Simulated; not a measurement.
# Relaxation around Lu on the Si site in SiO₂

Lu on the Si site in SiO₂, a crystal with space group P3₁21: charge state +1, in a supercell of 72 atoms whose total spin moment was set to 2 μB. The atoms were relaxed with r²SCAN.

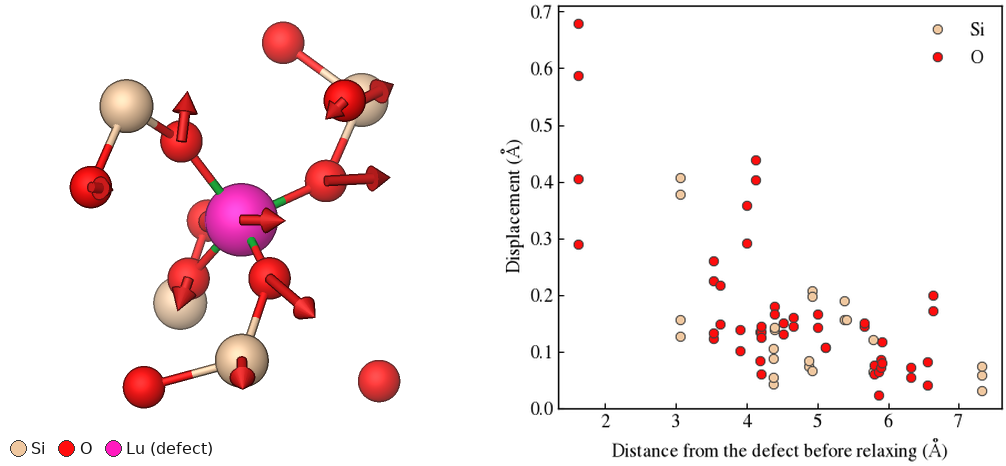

Left: the surroundings of the defect before relaxing, with arrows 2 times as long as the displacements. Right: how far each other atom moves.

The nearest neighbours of the Lu atom are four O. Their distance from it grows from 1.61 to 2.03 Å on average. They don't all do so alike: afterwards they lie between 1.99 and 2.06 Å away. Lu itself leaves the site's centre by 0.39 Å. The largest displacement of another atom is 0.68 Å; beyond 4.9 Å, half the shortest distance between a defect and its periodic image, no atom moves by more than 0.21 Å.

Measured cost: 17 min on 4 threads of Arm Neoverse V1, shared host (relaxation of atoms, r2SCAN, spin-polarised, LuSi23O48, 72 atoms, charge +1, k-mesh 1×1×1, cutoff 500 eV).
